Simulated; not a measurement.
# Infrared lines of Cu₂O

Cuprite (Cu₂O), cubic, space group Pn3̄m (No. 224), a = 4.298 Å. Zone-centre modes computed with PBE by linear response (a plane-wave cutoff of 420 eV and 8 × 8 × 8 k-points), at the computed lattice constants. Each line is drawn with a width of 12 cm⁻¹, chosen for the plot; the lines are those of transverse modes, and the longitudinal ones of polar modes lie higher.

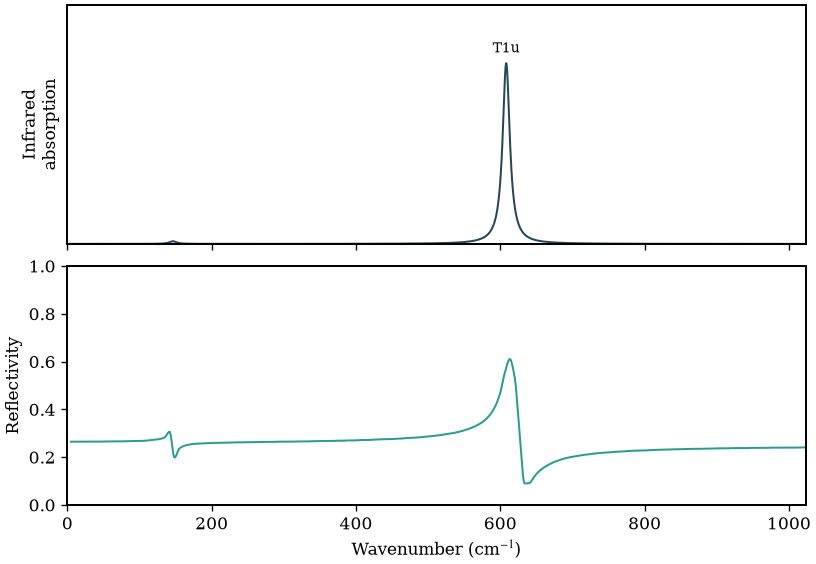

Of the 18 modes at the zone centre three are acoustic. The other 15 lie at six frequencies. The strongest infrared line is the T1u one at 608.2 cm⁻¹. The vibrations raise the dielectric constant from 8.93 (electrons alone) to 9.75. The reflectivity treats each mode as an oscillator whose damping is assumed to be 2 % of its frequency.

| frequency (cm⁻¹) | modes | symmetry | infrared (strongest = 100) |
| --- | --- | --- | --- |
| 71.4 | 3 | T2u | 0 |
| 85.8 | 2 | Eu | 0 |
| 146.2 | 3 | T1u | 1.5 |
| 336.7 | 1 | A2u | 0 |
| 496.2 | 3 | T2g | 0 |
| 608.2 | 3 | T1u | 100 |

Cost of the run (DFPT phonons, PBE, Cu2O, 6 atoms, k-mesh 8×8×8, cutoff 420 eV): 61 s of wall time on 8 threads of Arm Neoverse V2, shared host.
